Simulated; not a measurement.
System: TiHg, space group P4/mmm (No. 123).

Structure:
```yaml
crystal:
  lattice:
    - [3.00900, 0.00000, 0.00000]
    - [0.00000, 3.00900, 0.00000]
    - [0.00000, 0.00000, 4.04100]
  atoms:
    - { symbol: Ti, position: [0.50000, 0.50000, 0.50000] }
    - { symbol: Hg, position: [0.00000, 0.00000, 0.00000] }
```

Method: one atom of a crystal moved over a plane, all else fixed, by plane-wave density functional theory with PAW datasets, free energies less that of the undisturbed cell. Level: PBEsol, no spin polarisation.

| setting | value |
| --- | --- |
| wave cutoff | 420 eV |
| k mesh | 16×16×12 |
| occupations | Gaussian |
| smearing width | 0.15 eV |
| k shift | (0, 0, 0) (mesh steps) |
| start | as given |
| moved atom | 1 |
| direction 1 | (0, 1, 0) (Cartesian unit vector) |
| direction 2 | (0, 0, 1) (Cartesian unit vector) |

Describe the result: the map of the energy change over displacement d2 and displacement d1. The grid: displacement d2 −0.3, −0.15, 0, 0.15, 0.3 Å; displacement d1 −0.3, −0.15, 0, 0.15, 0.3 Å.

At the origin the energy is lower than all eight neighbouring grid points, so a minimum lies at or close to the given structure. The energy change is least, 0.0000 eV/cell, at displacement d2 of 0 Å and displacement d1 of 0 Å, and largest, 0.4293 eV/cell, at displacement d2 of −0.3 Å and displacement d1 of −0.3 Å (and at equivalent points). Near the origin the softest direction lies along displacement d1; the curvature across the valley is 1.7 times that along it.

Energy change (eV/cell); rows displacement d1 (Å), columns displacement d2 (Å):
```tsv
	-0.3	-0.15	0	0.15	0.3
-0.3	0.4293	0.2033	0.1330	0.2033	0.4293
-0.15	0.2869	0.0924	0.0328	0.0924	0.2869
0	0.2396	0.0559	0.0000	0.0559	0.2396
0.15	0.2869	0.0924	0.0328	0.0924	0.2869
0.3	0.4293	0.2033	0.1330	0.2033	0.4293
```

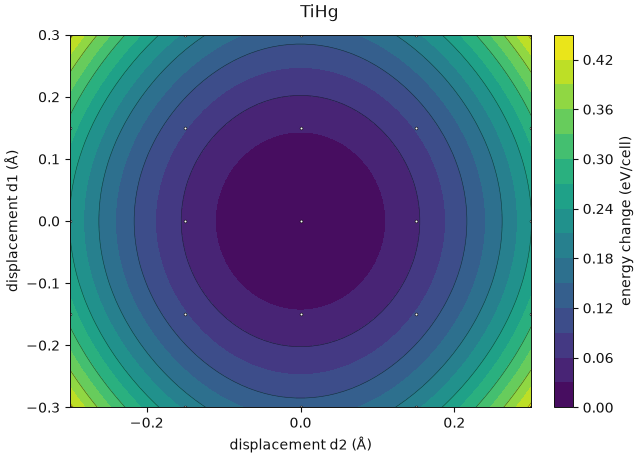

Limits of the calculation: reference crystal is not relaxed.

Timing: 9 of the runs behind this (PBEsol single point; inputs of 2 atoms) took 16 to 80 s of wall time each (median 37 s), on one thread of Arm Neoverse V1. Launch command: `dft run input.yaml --threads 1 --pin off --max-ram 2560MiB --backend cpu --events-out ev --progress --plain --runs-dir out`. The hosts were shared with other jobs. The program was a development build.
